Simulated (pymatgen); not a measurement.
# What a change of the lattice constants does to the lines of NaCoF₃

NaCoF₃, orthorhombic, space group Cmcm (No. 63), a = 3.043 Å, b = 9.906 Å and c = 7.436 Å (computed by DFT). Kinematic patterns for Cu Kα radiation (1.5418 Å), computed for this cell and for copies with all axes scaled by −1.0 % and +1.0 %.

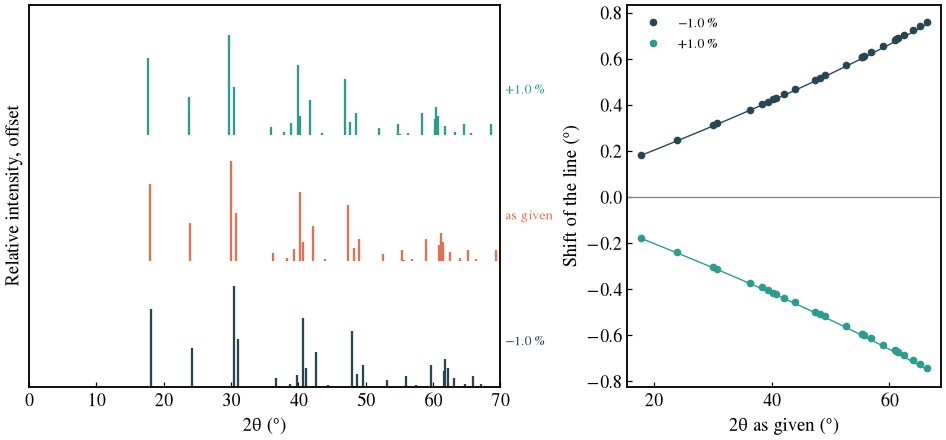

When every axis shrinks by 1.0 %, (020) at 17.91° moves by 0.18° and (202) at 66.39° by 0.76°. Differentiating Bragg's law gives Δ(2θ) = −2 tan θ · Δd/d (the curves on the right), so the same strain shifts lines at high angles most. That's why lattice constants are best taken from them. The structure is taken as given: this run doesn't tell whether it is the form that the compound takes at room conditions.

Wall times of the underlying runs (pymatgen, X-ray powder pattern, NaCoF3): 3 runs, 4.4 to 4.8 s each, on 1 thread of Intel Xeon Platinum 8488C (Sapphire Rapids), shared host.
